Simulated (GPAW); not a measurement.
## Cost against accuracy in the optics of AlN

How far do the settings move the optical read-outs of AlN?

Program: GPAW 26.7.0. Level of theory: DFT, PBE, plane-wave PAW (GPAW data sets), scalar-relativistic, RPA, optical limit. Results are calculated unless marked as measured.

### Step 1. Set-up

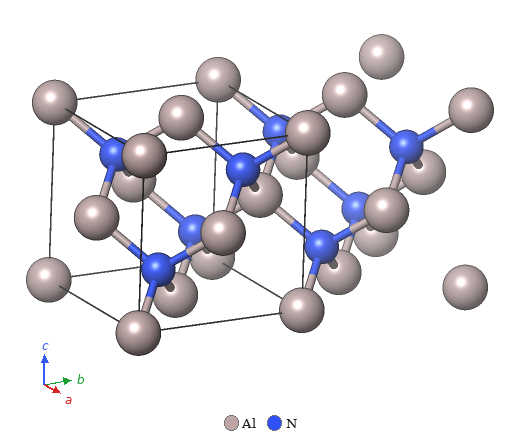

The cell as given, slightly off an axis (aluminium light grey, nitrogen blue). 1×2×1 cells are drawn. This picture shows the conventional cell, with its axes. Bonds to atoms that aren't drawn are left out. Some periodic images of atoms are drawn too.

As a file:

```xyz
2
Lattice="0.0000 2.1840 2.1840 2.1840 0.0000 2.1840 2.1840 2.1840 0.0000" Properties=species:S:1:pos:R:3 pbc="T T T"
Al    0.0000    0.0000    0.0000
N     1.0920    1.0920    1.0920
```

### Step 2. Spectrum

With the density converged, the vertical transitions are summed over the zone.

Contents of df.py:

```python
from gpaw.response.df import DielectricFunction

df = DielectricFunction('full.gpw', frequencies={'type': 'nonlinear', 'domega0': 0.03, 'omega2': 8},
                        ecut=50,
                        eta=0.15,
                        nbands=17,
                        eshift=0.4,
                        txt='df.txt')
for direction in ['x']:
    df.get_dielectric_function(xc='RPA', direction=direction, filename=f'df_{direction}.csv')
```

Launch:

```console
$ OMP_NUM_THREADS=1 python df.py
```

Numbers of over 12 decimals in the logs are rounded to 6 here.

What it wrote:

```text
Using integrator: PointIntegrator
NonLinearFrequencyDescriptor(from 0.000 to 50.622 eV, 467 points)
Nonperiodic BCs:  [False False False]
Using integrator: PointIntegrator
NonLinearFrequencyDescriptor(from 0.000 to 50.622 eV, 467 points)
Nonperiodic BCs:  [False False False]

Calculating chi0 body with:
    Ground state adapter containing:
    Number of spins: 1
    Number of kpoints: 2744
    Number of irreducible kpoints: 104
    Number of completely occupied states: 4
    Number of partially occupied states: 4

    Linear response parametrization:
    q_c: [0.0, 0.0, 0.0]
[...]
Calculating chi0 optical extensions with:
    Ground state adapter containing:
    Number of spins: 1
    Number of kpoints: 2744
    Number of irreducible kpoints: 104
    Number of completely occupied states: 4
    Number of partially occupied states: 4

    Linear response parametrization:
    Number of frequency points: 467
    Planewave cutoff: 50.0
    Number of bands: 17
    Number of planewaves: 15
    Broadening (eta): 0.15
Integrating chi0 head and wings.

Symmetries of q_c:
    Direct symmetries (Uq -> q): 24
    Indirect symmetries (TUq -> q): 24
In total 48 allowed symmetries.

104 groups of equivalent kpoints. 96.209913% reduction.

Integral kind: spectral function wings
```

Elapsed: 2.7 s, on 1 thread of Intel Xeon Platinum 8559C (Emerald Rapids), shared host; peak memory 0.2 GiB.

This step gave:

| Property | Result |
| --- | --- |
| electronic dielectric constant ε∞, mean over x, y and z (by symmetry where fewer were run) | 4.271 |
| main peak of Im epsilon, first axis | 7.688 eV |

Values under the direct gap are tails of Lorentzian lines. Table of Im ε, E ∥ x by photon energy; read off at these points:

```tsv
photon energy (eV)	Im ε, E ∥ x
0.00	0
0.50	0.00676
1.00	0.0139
1.50	0.0220
2.00	0.0316
2.50	0.0438
3.00	0.0607
3.50	0.0870
4.00	0.139
4.50	0.378
5.00	1.02
5.50	1.67
6.00	2.66
6.50	3.67
7.00	5.43
7.50	6.56
7.67	7.40
8.00	6.49
8.39	7.21
8.50	6.89
9.00	3.63
9.50	2.88
10.00	3.83
10.24	4.49
10.50	4.28
11.00	3.61
11.40	4.55
11.50	4.52
12.00	3.69
12.50	3.86
13.00	4.57
13.50	4.46
13.60	4.58
```

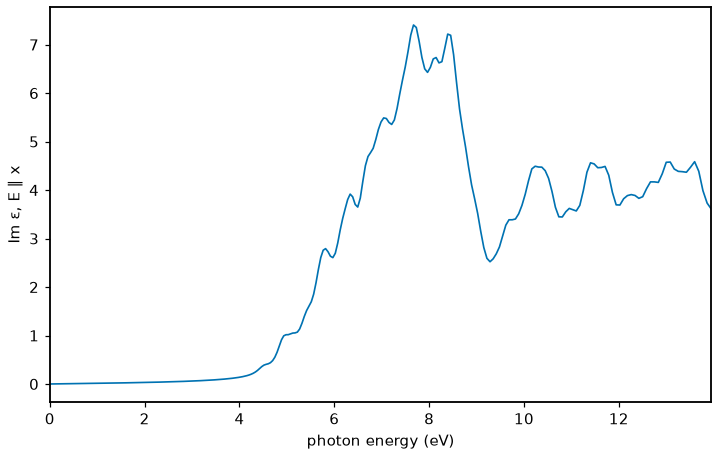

Im ε, E ∥ x against photon energy.

The most distinct maxima of the Im ε, E ∥ x lie at 7.67, 10.24 and 13.60 eV, the highest at 7.67 eV. 

### Step 3. Scissors of 0.8 eV

The gap is opened by hand; the transitions move up and the static response falls.

df.py, as its differences from that of step 2:

```diff
@@ -6,3 +6,3 @@
                         nbands=17,
-                        eshift=0.4,
+                        eshift=0.8,
                         txt='df.txt')
```

Launch:

```console
$ OMP_NUM_THREADS=1 python df.py
```

What it wrote:

```text
Using integrator: PointIntegrator
NonLinearFrequencyDescriptor(from 0.000 to 50.622 eV, 467 points)
Nonperiodic BCs:  [False False False]
Using integrator: PointIntegrator
NonLinearFrequencyDescriptor(from 0.000 to 50.622 eV, 467 points)
Nonperiodic BCs:  [False False False]

Calculating chi0 body with:
    Ground state adapter containing:
    Number of spins: 1
    Number of kpoints: 2744
    Number of irreducible kpoints: 104
    Number of completely occupied states: 4
    Number of partially occupied states: 4

    Linear response parametrization:
    q_c: [0.0, 0.0, 0.0]
[...]
Calculating chi0 optical extensions with:
    Ground state adapter containing:
    Number of spins: 1
    Number of kpoints: 2744
    Number of irreducible kpoints: 104
    Number of completely occupied states: 4
    Number of partially occupied states: 4

    Linear response parametrization:
    Number of frequency points: 467
    Planewave cutoff: 50.0
    Number of bands: 17
    Number of planewaves: 15
    Broadening (eta): 0.15
Integrating chi0 head and wings.

Symmetries of q_c:
    Direct symmetries (Uq -> q): 24
    Indirect symmetries (TUq -> q): 24
In total 48 allowed symmetries.

104 groups of equivalent kpoints. 96.209913% reduction.

Integral kind: spectral function wings
```

Wall time 2.7 s (1 thread); peak memory 0.2 GiB.

This step gave:

```
electronic dielectric constant ε∞, mean over x, y and z (by symmetry where fewer were run) : 4.136
main peak of Im epsilon, first axis                                                        : 8.087 eV
```

The runs together. The Im ε by photon energy; read off at these points:

```tsv
photon energy (eV)	base run	scissors of 0.8 eV
0.0	0	0
1.0	0.0139	0.0119
2.0	0.0316	0.0264
3.0	0.0607	0.0487
4.0	0.139	0.0958
5.0	1.02	0.416
6.0	2.66	2.02
7.0	5.43	4.17
7.7	7.38	5.59
8.0	6.49	7.12
8.4	7.21	6.49
9.0	3.63	6.02
10.0	3.83	3.22
10.2	4.46	3.41
11.0	3.61	3.93
11.4	4.55	3.62
12.0	3.69	4.47
13.0	4.57	4.06
13.6	4.58	4.41
```

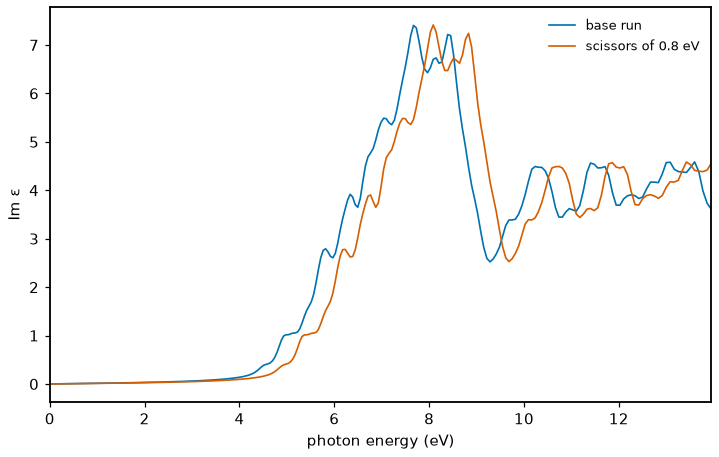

Im ε against photon energy.

ε∞ goes from 4.27 to 4.14 and the main peak goes from 7.69 to 8.09 eV, at about the same cost.

### Step 4. Scissors of 1.2 eV

df.py, as its differences from that of step 3:

```diff
@@ -6,3 +6,3 @@
                         nbands=17,
-                        eshift=0.8,
+                        eshift=1.2,
                         txt='df.txt')
```

Launch:

```console
$ OMP_NUM_THREADS=1 python df.py
```

What it wrote:

```text
Using integrator: PointIntegrator
NonLinearFrequencyDescriptor(from 0.000 to 50.622 eV, 467 points)
Nonperiodic BCs:  [False False False]
Using integrator: PointIntegrator
NonLinearFrequencyDescriptor(from 0.000 to 50.622 eV, 467 points)
Nonperiodic BCs:  [False False False]

Calculating chi0 body with:
    Ground state adapter containing:
    Number of spins: 1
    Number of kpoints: 2744
    Number of irreducible kpoints: 104
    Number of completely occupied states: 4
    Number of partially occupied states: 4

    Linear response parametrization:
    q_c: [0.0, 0.0, 0.0]
[...]
Calculating chi0 optical extensions with:
    Ground state adapter containing:
    Number of spins: 1
    Number of kpoints: 2744
    Number of irreducible kpoints: 104
    Number of completely occupied states: 4
    Number of partially occupied states: 4

    Linear response parametrization:
    Number of frequency points: 467
    Planewave cutoff: 50.0
    Number of bands: 17
    Number of planewaves: 15
    Broadening (eta): 0.15
Integrating chi0 head and wings.

Symmetries of q_c:
    Direct symmetries (Uq -> q): 24
    Indirect symmetries (TUq -> q): 24
In total 48 allowed symmetries.

104 groups of equivalent kpoints. 96.209913% reduction.

Integral kind: spectral function wings
```

The job ended after 2.7 s (1 thread; peak memory 0.2 GiB).

Read-outs, printed or worked out from the files:

```
electronic dielectric constant ε∞, mean over x, y and z (by symmetry where fewer were run) : 4.012
main peak of Im epsilon, first axis                                                        : 8.493 eV
```

The runs together. Table of Im ε by photon energy; read off at these points:

```tsv
photon energy (eV)	base run	scissors of 1.2 eV
0.00	0	0
0.50	0.00676	0.00500
1.00	0.0139	0.0102
1.50	0.0220	0.0159
2.00	0.0316	0.0225
2.50	0.0438	0.0303
3.00	0.0607	0.0402
3.50	0.0870	0.0534
4.00	0.139	0.0728
4.50	0.378	0.106
5.00	1.02	0.188
5.50	1.67	0.487
6.00	2.66	1.06
6.50	3.67	2.54
7.00	5.43	3.50
7.50	6.56	4.68
7.67	7.40	5.02
8.00	6.49	5.38
8.39	7.21	7.07
8.50	6.89	7.41
9.00	3.63	6.68
9.50	2.88	5.29
10.00	3.83	2.67
10.24	4.49	2.74
10.50	4.28	3.39
11.00	3.61	4.46
11.40	4.55	3.92
11.50	4.52	3.56
12.00	3.69	3.79
12.50	3.86	4.49
13.00	4.57	3.91
13.50	4.46	4.17
13.60	4.58	4.16
```

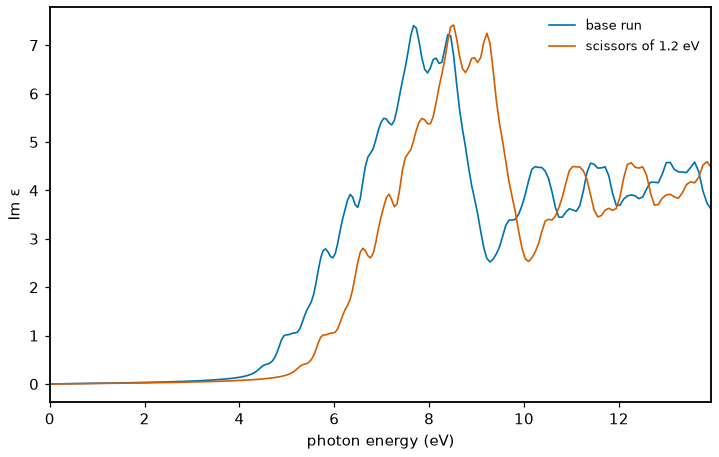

Im ε against photon energy.

ε∞ goes from 4.27 to 4.01 and the main peak goes from 7.69 to 8.49 eV, at about the same cost.

### Step 5. Scissors of 1.6 eV

A scissors shift moves all empty bands up rigidly, as a cheap stand-in for the quasiparticle correction.

df.py, as its differences from that of step 4:

```diff
@@ -6,3 +6,3 @@
                         nbands=17,
-                        eshift=1.2,
+                        eshift=1.6,
                         txt='df.txt')
```

Launch:

```console
$ OMP_NUM_THREADS=1 python df.py
```

What it wrote:

```text
Using integrator: PointIntegrator
NonLinearFrequencyDescriptor(from 0.000 to 50.622 eV, 467 points)
Nonperiodic BCs:  [False False False]
Using integrator: PointIntegrator
NonLinearFrequencyDescriptor(from 0.000 to 50.622 eV, 467 points)
Nonperiodic BCs:  [False False False]

Calculating chi0 body with:
    Ground state adapter containing:
    Number of spins: 1
    Number of kpoints: 2744
    Number of irreducible kpoints: 104
    Number of completely occupied states: 4
    Number of partially occupied states: 4

    Linear response parametrization:
    q_c: [0.0, 0.0, 0.0]
[...]
Calculating chi0 optical extensions with:
    Ground state adapter containing:
    Number of spins: 1
    Number of kpoints: 2744
    Number of irreducible kpoints: 104
    Number of completely occupied states: 4
    Number of partially occupied states: 4

    Linear response parametrization:
    Number of frequency points: 467
    Planewave cutoff: 50.0
    Number of bands: 17
    Number of planewaves: 15
    Broadening (eta): 0.15
Integrating chi0 head and wings.

Symmetries of q_c:
    Direct symmetries (Uq -> q): 24
    Indirect symmetries (TUq -> q): 24
In total 48 allowed symmetries.

104 groups of equivalent kpoints. 96.209913% reduction.

Integral kind: spectral function wings
```

Run time: 2.7 s. Hardware: 1 thread; peak memory 0.2 GiB.

Numbers from this step:

| Property | Result |
| --- | --- |
| electronic dielectric constant ε∞, mean over x, y and z (by symmetry where fewer were run) | 3.899 |
| main peak of Im epsilon, first axis | 8.888 eV |

The runs together. The Im ε by photon energy; read off at these points:

```tsv
photon energy (eV)	base run	scissors of 1.6 eV
0.00	0	0
0.50	0.00676	0.00436
1.00	0.0139	0.00889
1.50	0.0220	0.0138
2.00	0.0316	0.0193
2.50	0.0438	0.0258
3.00	0.0607	0.0337
3.50	0.0870	0.0440
4.00	0.139	0.0580
4.50	0.378	0.0791
5.00	1.02	0.116
5.50	1.67	0.230
6.00	2.66	0.679
6.50	3.67	1.21
7.00	5.43	2.78
7.50	6.56	3.85
7.67	7.40	3.67
8.00	6.49	4.84
8.39	7.21	5.38
8.50	6.89	5.60
8.89	4.14	7.42
9.00	3.63	7.00
9.50	2.88	6.81
10.00	3.83	4.70
10.24	4.49	3.43
10.50	4.28	2.55
11.00	3.61	3.42
11.40	4.55	4.46
11.50	4.52	4.50
12.00	3.69	3.47
12.50	3.86	4.24
12.67	4.17	4.56
13.00	4.57	4.27
13.50	4.46	3.92
13.60	4.58	3.85
```

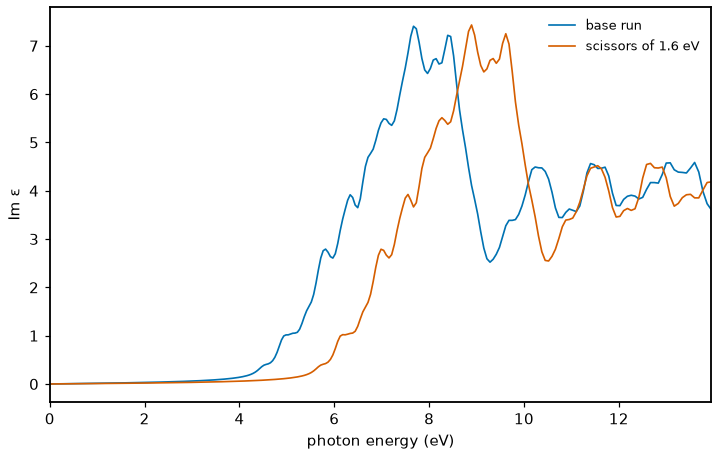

Im ε against photon energy.

ε∞ goes from 4.27 to 3.90 and the main peak goes from 7.69 to 8.89 eV, at about the same cost.

### Step 6. Scissors of 2 eV

df.py, as its differences from that of step 5:

```diff
@@ -6,3 +6,3 @@
                         nbands=17,
-                        eshift=1.6,
+                        eshift=2.0,
                         txt='df.txt')
```

Launch:

```console
$ OMP_NUM_THREADS=1 python df.py
```

What it wrote:

```text
Using integrator: PointIntegrator
NonLinearFrequencyDescriptor(from 0.000 to 50.622 eV, 467 points)
Nonperiodic BCs:  [False False False]
Using integrator: PointIntegrator
NonLinearFrequencyDescriptor(from 0.000 to 50.622 eV, 467 points)
Nonperiodic BCs:  [False False False]

Calculating chi0 body with:
    Ground state adapter containing:
    Number of spins: 1
    Number of kpoints: 2744
    Number of irreducible kpoints: 104
    Number of completely occupied states: 4
    Number of partially occupied states: 4

    Linear response parametrization:
    q_c: [0.0, 0.0, 0.0]
[...]
Calculating chi0 optical extensions with:
    Ground state adapter containing:
    Number of spins: 1
    Number of kpoints: 2744
    Number of irreducible kpoints: 104
    Number of completely occupied states: 4
    Number of partially occupied states: 4

    Linear response parametrization:
    Number of frequency points: 467
    Planewave cutoff: 50.0
    Number of bands: 17
    Number of planewaves: 15
    Broadening (eta): 0.15
Integrating chi0 head and wings.

Symmetries of q_c:
    Direct symmetries (Uq -> q): 24
    Indirect symmetries (TUq -> q): 24
In total 48 allowed symmetries.

104 groups of equivalent kpoints. 96.209913% reduction.

Integral kind: spectral function wings
```

It took 2.7 s on 1 thread; peak memory 0.2 GiB.

Read-outs, printed or worked out from the files:

| Quantity | Value |
| --- | --- |
| electronic dielectric constant ε∞, mean over x, y and z (by symmetry where fewer were run) | 3.795 |
| main peak of Im epsilon, first axis | 9.286 eV |

The runs together. The Im ε by photon energy; read off at these points:

```tsv
photon energy (eV)	base run	scissors of 2 eV
0.00	0	0
0.50	0.00676	0.00382
1.00	0.0139	0.00778
1.50	0.0220	0.0120
2.00	0.0316	0.0168
2.50	0.0438	0.0222
3.00	0.0607	0.0287
3.50	0.0870	0.0369
4.00	0.139	0.0476
4.50	0.378	0.0626
5.00	1.02	0.0857
5.50	1.67	0.129
6.00	2.66	0.301
6.50	3.67	0.933
7.00	5.43	1.47
7.50	6.56	2.67
7.67	7.40	2.91
8.00	6.49	3.82
8.39	7.21	4.80
8.50	6.89	5.13
9.00	3.63	6.09
9.28	2.53	7.40
9.50	2.88	6.59
10.00	3.83	7.17
10.24	4.49	5.70
10.50	4.28	4.12
11.00	3.61	2.68
11.40	4.55	3.40
11.50	4.52	3.57
12.00	3.69	4.48
12.50	3.86	3.59
13.00	4.57	4.56
13.50	4.46	3.83
13.60	4.58	3.68
```

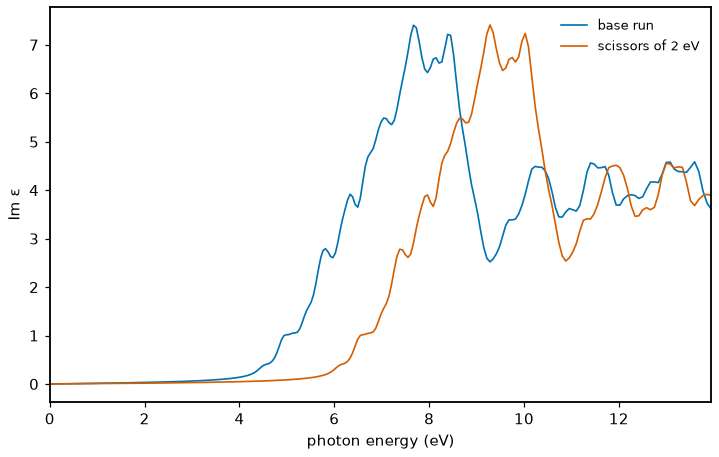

Im ε, plotted against photon energy.

ε∞ goes from 4.27 to 3.79 and the main peak goes from 7.69 to 9.29 eV, at about the same cost.

### Step 7. Runs side by side

Times are for 1 thread of Intel Xeon Platinum 8559C (Emerald Rapids), shared host. Results by setting:

```tsv
no.	run	electronic dielectric constant ε∞, mean over x, y and z (by symmetry where fewer were run)	main peak of Im epsilon, first axis (eV)	time	memory (GiB)
1	scissors	4.271	7.688	2.7 s	0.2
2	scissors of 0.8 eV	4.136	8.087	2.7 s	0.2
3	scissors of 1.2 eV	4.012	8.493	2.7 s	0.2
4	scissors of 1.6 eV	3.899	8.888	2.7 s	0.2
5	scissors of 2 eV	3.795	9.286	2.7 s	0.2
```

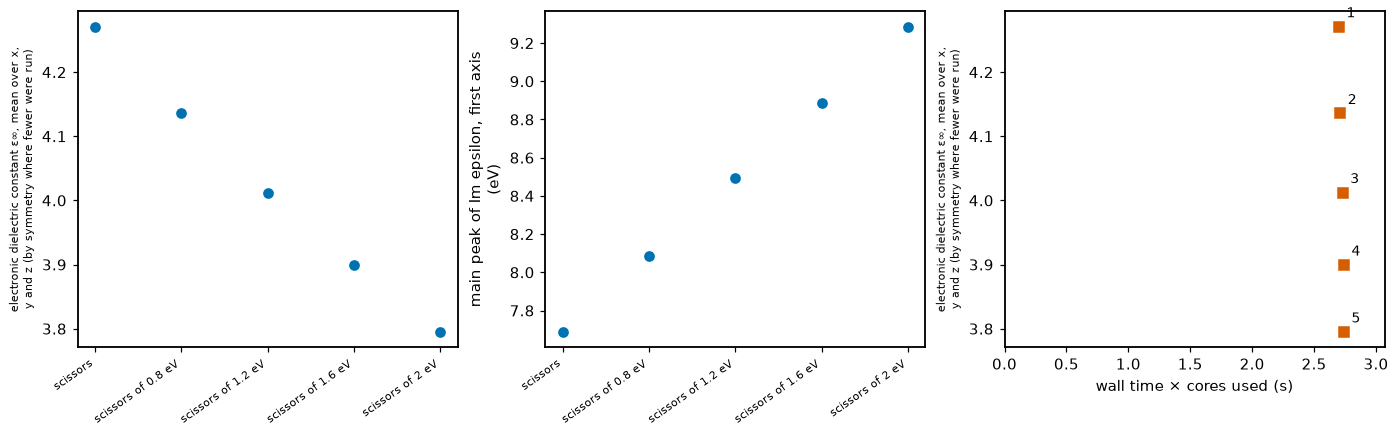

The series as plots; the last panel sets the first result against cost, with the runs numbered as in the table.

### Step 8. Outcome

| Quantity | Value |
| --- | --- |
| electronic dielectric constant ε∞, mean over x, y and z (by symmetry where fewer were run) (RPA) | 4.27 |
| main peak of Im epsilon, first axis | 7.69 eV |

**Reading.** ε∞ moves most in “scissors of 2 eV” (-11 %), “scissors of 1.6 eV” (-9 %) and “scissors of 1.2 eV” (-6 %). Local fields change the static value along x from 4.55 to 4.27 (-6 %). Across the runs of step 7 the electronic dielectric constant ε∞, mean over x, y and z (by symmetry where fewer were run) runs from 3.79 (scissors of 2 eV) to 4.27 (scissors). Excitons and phonon-assisted transitions are missing. The sum runs over mesh points, so small or evenly spaced maxima can still be ripples of the mesh.

[Machine, clock and banner lines and Python warnings are left out of the logs.]

[Logs are printed without paths, hosts, clocks, repeated set-up lines and the standing remarks that a program may print on its own settings, such as how far it seeks lower states.]

[Hosts, paths, dates, database ids (printed as entryN), source tags and the programs' standing remarks are cut or masked in the printed files.]
